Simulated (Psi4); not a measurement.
# H2S (SMILES S) at B3LYP/6-31G(d) (spherical functions)

Aim: the vertical singlet–triplet gap of H2S at B3LYP/6-31G* (spherical functions), from 2 runs. 

The calculation is run with Psi4 1.11.

**The experiment to reproduce.**

From NIST CCCBDB, for the gas: dipole moment 0.97 D.

The results are compared with them further down.

## 1. The structure to begin with

H2S: 3 atoms, total charge 0, spin state singlet. As SMILES, `S`. The coordinates come from a PBE0-D4/def2-TZVP relaxation.

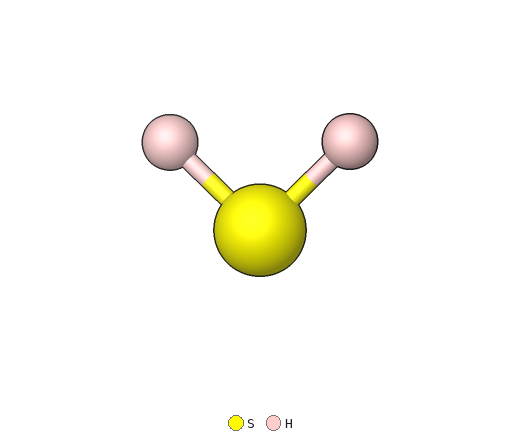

Viewed from a chosen angle; sulfur yellow, hydrogen pink.

## 2. Energy and gradient at B3LYP/6-31G(d) (spherical functions)

The input, h2s.xyz:

```xyz
3
H2S
S      0.495500    -0.280600     0.243900
H      0.097900     0.997700     0.162400
H     -0.593400    -0.717100    -0.406300
```

The input, calc.py:

```python
import psi4

psi4.set_memory('1600 MB')
psi4.set_num_threads(1)
psi4.set_output_file('run.log', False)

with open('h2s.xyz') as f:
    atoms = ''.join(f.readlines()[2:])
molecule = psi4.geometry('0 1\n' + atoms + 'symmetry c1\nno_reorient\nno_com')

psi4.set_options({
    'basis': '6-31G*',
    'reference': 'rks',
    'puream': True,
    'e_convergence': 1e-09,
    'd_convergence': 1e-08,
    'scf_type': 'pk',
    'dft_radial_points': 99,
    'dft_spherical_points': 590,
})

E, wfn = psi4.gradient("B3LYP", molecule=molecule, return_wfn=True)
psi4.oeprop(wfn, "WIBERG_LOWDIN_INDICES", "DIPOLE", "MULLIKEN_CHARGES")
print('gradient / Eh bohr^-1')
print(E.np.round(6))
print(f'energy = {wfn.energy():.10f} Eh')
```

Started as:

```bash
$ python calc.py
```

run.log:

```text
[ 0.00067957 -0.00440377 -0.00010134]
 [ 0.0032824   0.002126    0.00204784]]

    h
    h
    h

    -----------------------------------------------------------------------

    Memory:     1.5 GiB
    Threads:    1
                ecpint, einsums, f̶o̶r̶t̶e̶, gauxc, gcp, g̶d̶m̶a̶, geometric, g̶p̶u̶_̶d̶f̶c̶c̶,
                i̶n̶t̶e̶g̶r̶a̶t̶o̶r̶x̶x̶, i̶p̶i̶, libefp, m̶d̶i̶, m̶p̶2̶d̶, m̶r̶c̶c̶, ooo,
                o̶p̶e̶n̶f̶e̶r̶m̶i̶o̶n̶p̶s̶i̶4̶, pcmsolver, p̶s̶i̶4̶f̶o̶c̶k̶c̶i̶, p̶s̶i̶x̶a̶s̶,
                p̶y̶e̶i̶n̶s̶u̶m̶s̶, r̶e̶s̶p̶, s̶i̶m̶i̶n̶t̶, s̶n̶s̶m̶p̶2̶,
                v̶2̶r̶d̶m̶_̶c̶a̶s̶s̶c̶f̶

gradient() will perform analytic gradient computation.

   => Loading Basis Set <=

    Name: 6-31G*
    Role: ORBITAL
    Keyword: BASIS

         ---------------------------------------------------------
                                   SCF
                              RKS Reference
                        1 Threads,   1525 MiB Core
         ---------------------------------------------------------

  ==> Geometry <==

    Molecular point group: c1
    Full point group: C1

    Geometry (in Angstrom), charge = 0, multiplicity = 1:

       Center              X                  Y                   Z               Mass
    ------------   -----------------  -----------------  -----------------  -----------------
         S            0.495500000000    -0.280600000000     0.243900000000    31.972071174400
         H            0.097900000000     0.997700000000     0.162400000000     1.007825032230
         H           -0.593400000000    -0.717100000000    -0.406300000000     1.007825032230

  Running in c1 symmetry.

  Rotational constants: A =      8.94035  B =      1.35267  C =      1.17491 [cm^-1]
  Rotational constants: A = 268024.91617  B =  40552.11315  C =  35222.89637 [MHz]
  Nuclear repulsion =   12.899079478906824

  Charge       = 0
  Multiplicity = 1
  Electrons    = 18
  Nalpha       = 9
  Nbeta        = 9

  ==> Algorithm <==

  SCF Algorithm Type is PK.
  DIIS enabled.
  MOM disabled.
  Fractional occupation disabled.
  Guess Type is SAD.
  Energy threshold   = 1.00e-09
  Density threshold  = 1.00e-08
  Integral threshold = 1.00e-12

  ==> Primary Basis <==

  Basis Set: 6-31G*
    Blend: 6-31G*
    Number of shells: 12
    Number of basis functions: 22
    Number of Cartesian functions: 23
    Spherical Harmonics?: true
    Max angular momentum: 2

  ==> DFT Potential <==

   => LibXC <=

    Version 7.1.2

   => Composite Functional: B3LYP <=

    B3LYP Hyb-GGA Exchange-Correlation Functional

    Deriv               =              1
    GGA                 =           TRUE
    Meta                =          FALSE

    Exchange Hybrid     =           TRUE
    MP2 Hybrid          =          FALSE

   => Exchange Functionals <=

    0.0800   Slater exchange
    0.7200         Becke 88

   => Exact (HF) Exchange <=

    0.2000               HF

   => Correlation Functionals <=

    0.1900   Vosko, Wilk & Nusair (VWN5_RPA)
    0.8100   Lee, Yang & Parr

   => LibXC Density Thresholds  <==

    XC_HYB_GGA_XC_B3LYP:  1.00E-15

   => Molecular Quadrature <=

    Radial Scheme          =       TREUTLER
    Pruning Scheme         =           NONE
    Nuclear Scheme         =       TREUTLER

    Blocking Scheme        =         OCTREE
    BS radius alpha        =              1
    Pruning alpha          =              1
    Radial Points          =             99
    Spherical Points       =            590
    Total Points           =         166889
    Total Blocks           =           1279
    Max Points             =            256
    Max Functions          =             22
    Weights Tolerance      =       1.00E-15

  ==> Integral Setup <==

  Using in-core PK algorithm.
   Calculation information:
      Number of atoms:                   3
      Number of AO shells:              12
      Number of primitives:             35
      Number of atomic orbitals:        23
      Number of basis functions:        22

      Integral cutoff                 1.00e-12
      Number of threads:                 1

  Performing in-core PK
  Using 64262 doubles for integral storage.
  We computed 3081 shell quartets total.
  Whereas there are 3081 unique shell quartets.

  ==> DiskJK: Disk-Based J/K Matrices <==

    J tasked:                  Yes
    K tasked:                  Yes
    wK tasked:                  No
    Memory [MiB]:             1042
    Schwarz Cutoff:          1E-12

  Cached 100.0% of DFT collocation blocks in 0.100 [GiB].

  Minimum eigenvalue in the overlap matrix is 3.1127109019E-02.
  Reciprocal condition number of the overlap matrix is 9.1106726682E-03.
    Using symmetric orthogonalization.

  ==> Pre-Iterations <==

  SCF Guess: Superposition of Atomic Densities via on-the-fly atomic UHF (no occupation information).

   -------------------------
    Irrep   Nso     Nmo
   -------------------------
     A         22      22
   -------------------------
    Total      22      22
   -------------------------

  ==> Iterations <==

                        Total Energy        Delta E     RMS |[F,P]|

   @RKS iter SAD:  -399.22298943850922   -3.99223e+02   0.00000e+00
   @RKS iter   1:  -399.33888085963372   -1.15891e-01   1.11592e-02 ADIIS/DIIS
   @RKS iter   2:  -399.34452799420626   -5.64713e-03   1.07481e-02 ADIIS/DIIS
   @RKS iter   3:  -399.38239571395309   -3.78677e-02   2.06490e-04 ADIIS/DIIS
   @RKS iter   4:  -399.38240795364931   -1.22397e-05   8.27238e-05 DIIS
   @RKS iter   5:  -399.38241012138104   -2.16773e-06   3.28709e-06 DIIS
   @RKS iter   6:  -399.38241012496633   -3.58528e-09   1.87511e-07 DIIS
   @RKS iter   7:  -399.38241012498071   -1.43814e-11   1.12345e-08 DIIS
   @RKS iter   8:  -399.38241012498094   -2.27374e-13   3.28418e-09 DIIS
  Energy and wave function converged.

  ==> Post-Iterations <==

   Electrons on quadrature grid:
      Ntotal   =   18.0000000267 ; deviation = 2.671e-08

    Orbital Energies [Eh]
    ---------------------

    Doubly Occupied:

       1A    -88.863170     2A     -7.944899     3A     -5.908704
       4A     -5.905494     5A     -5.898041     6A     -0.750287
       7A     -0.453174     8A     -0.368976     9A     -0.261614

    Virtual:

      10A      0.020939    11A      0.059118    12A      0.314434
      13A      0.330197    14A      0.346326    15A      0.365023
      16A      0.673798    17A      0.733451    18A      0.756241
      19A      0.759195    20A      0.766091    21A      1.023334
      22A      1.198496

    Final Occupation by Irrep:
              A
    DOCC [     9 ]
    NA   [     9 ]
    NB   [     9 ]

  @RKS Final Energy:  -399.38241012498094

   => Energetics <=

    Nuclear Repulsion Energy =             12.8990794789068239
    One-Electron Energy =                -576.7087923641522593
    Two-Electron Energy =                 185.7189267594628745
    DFT Exchange-Correlation Energy =     -21.2916239991984071
    Empirical Dispersion Energy =           0.0000000000000000
    VV10 Nonlocal Energy =                  0.0000000000000000
    Total Energy =                       -399.3824101249809360

Computation Completed

Properties will be evaluated at   0.000000,   0.000000,   0.000000 [a0]

Properties computed using the SCF density matrix

 Multipole Moments:

 ------------------------------------------------------------------------------------
     Multipole            Electronic (a.u.)      Nuclear  (a.u.)        Total (a.u.)
 ------------------------------------------------------------------------------------

 L = 1.  Multiply by 2.5417464519 to convert [e a0] to [Debye]
 Dipole X            :        -14.4946983           14.0453894           -0.4493089
 Dipole Y            :          8.2083332           -7.9538573            0.2544759
 Dipole Z            :         -7.1347227            6.9135630           -0.2211597
 Magnitude           :                                                    0.5617367

 ------------------------------------------------------------------------------------

	total time  =          3 seconds =       0.05 minutes

         ------------------------------------------------------------
                                   SCF GRAD
         ------------------------------------------------------------

  ==> Geometry <==

    Molecular point group: c1
    Full point group: C1

    Geometry (in Angstrom), charge = 0, multiplicity = 1:

       Center              X                  Y                   Z               Mass
    ------------   -----------------  -----------------  -----------------  -----------------
         S            0.495500000000    -0.280600000000     0.243900000000    31.972071174400
         H            0.097900000000     0.997700000000     0.162400000000     1.007825032230
         H           -0.593400000000    -0.717100000000    -0.406300000000     1.007825032230

  Nuclear repulsion =   12.899079478906824

  ==> Basis Set <==

  Basis Set: 6-31G*
    Blend: 6-31G*
    Number of shells: 12
    Number of basis functions: 22
    Number of Cartesian functions: 23
    Spherical Harmonics?: true
    Max angular momentum: 2

  ==> DirectJKGrad: Integral-Direct SCF Gradients <==

    Gradient:                    1
    J tasked:                  Yes
    K tasked:                  Yes
    wK tasked:                  No
    Integrals threads:           1
    Schwarz Cutoff:          1E-12

  ==> DFT Potential <==

   => LibXC <=

    Version 7.1.2

   => Composite Functional: B3LYP <=

    B3LYP Hyb-GGA Exchange-Correlation Functional

    Deriv               =              1
    GGA                 =           TRUE
    Meta                =          FALSE

    Exchange Hybrid     =           TRUE
    MP2 Hybrid          =          FALSE

   => Exchange Functionals <=

    0.0800   Slater exchange
    0.7200         Becke 88

   => Exact (HF) Exchange <=

    0.2000               HF

   => Correlation Functionals <=

    0.1900   Vosko, Wilk & Nusair (VWN5_RPA)
    0.8100   Lee, Yang & Parr

   => LibXC Density Thresholds  <==

    XC_HYB_GGA_XC_B3LYP:  1.00E-15

   => Molecular Quadrature <=

    Radial Scheme          =       TREUTLER
    Pruning Scheme         =           NONE
    Nuclear Scheme         =       TREUTLER

    Blocking Scheme        =         OCTREE
    BS radius alpha        =              1
    Pruning alpha          =              1
    Radial Points          =             99
    Spherical Points       =            590
    Total Points           =         166889
    Total Blocks           =           1279
    Max Points             =            256
    Max Functions          =             22
    Weights Tolerance      =       1.00E-15

  -Total Gradient:
     Atom            X                  Y                   Z
    ------   -----------------  -----------------  -----------------
       1       -0.003962117707     0.002277844930    -0.001946574233
       2        0.000679570935    -0.004403768252    -0.000101338476
       3        0.003282399409     0.002126003938     0.002047839865

	total time  =          1 seconds =       0.02 minutes

Properties will be evaluated at   0.000000,   0.000000,   0.000000 [a0]
OEProp: No title given, name of density matrix used for the following properties is 'SCF density'

 Multipole Moments:

 ------------------------------------------------------------------------------------
     Multipole            Electronic (a.u.)      Nuclear  (a.u.)        Total (a.u.)
 ------------------------------------------------------------------------------------

 L = 1.  Multiply by 2.5417464519 to convert [e a0] to [Debye]
 Dipole X            :        -14.4946983           14.0453894           -0.4493089
 Dipole Y            :          8.2083332           -7.9538573            0.2544759
 Dipole Z            :         -7.1347227            6.9135630           -0.2211597
 Magnitude           :                                                    0.5617367

 ------------------------------------------------------------------------------------
  Mulliken Charges: (a.u.)
   Center  Symbol    Alpha    Beta     Spin     Total
       1     S     8.11781  8.11781  0.00000 -0.23562
       2     H     0.44109  0.44109  0.00000  0.11781
       3     H     0.44110  0.44110  0.00000  0.11781

   Total alpha =  9.00000, Total beta =  9.00000, Total charge =  0.00000

  Wiberg Bond Indices using Orthogonal Lowdin Orbitals:

  Irrep: 1 Size: 3 x 3

                 1                   2                   3

    1     0.00000000000000     1.00445214425584     1.00444603070116
    2     1.00445214425584     0.00000000000000     0.00418235352144
    3     1.00444603070116     0.00418235352144     0.00000000000000

  Atomic Valences:

 #  #
 Irrep: 1
      1:    2.008898174957000
      2:    1.008634497777276
      3:    1.008628384222600
```

On the terminal:

```text
gradient / Eh bohr^-1
[[-0.003962  0.002278 -0.001947]
 [ 0.00068  -0.004404 -0.000101]
 [ 0.003282  0.002126  0.002048]]
energy = -399.3824101250 Eh
```

It took 4.8 s on 1 thread of AMD EPYC 7R43 (Zen 3), shared host; peak memory 0.31 GiB.

[end of part 1 of 2]
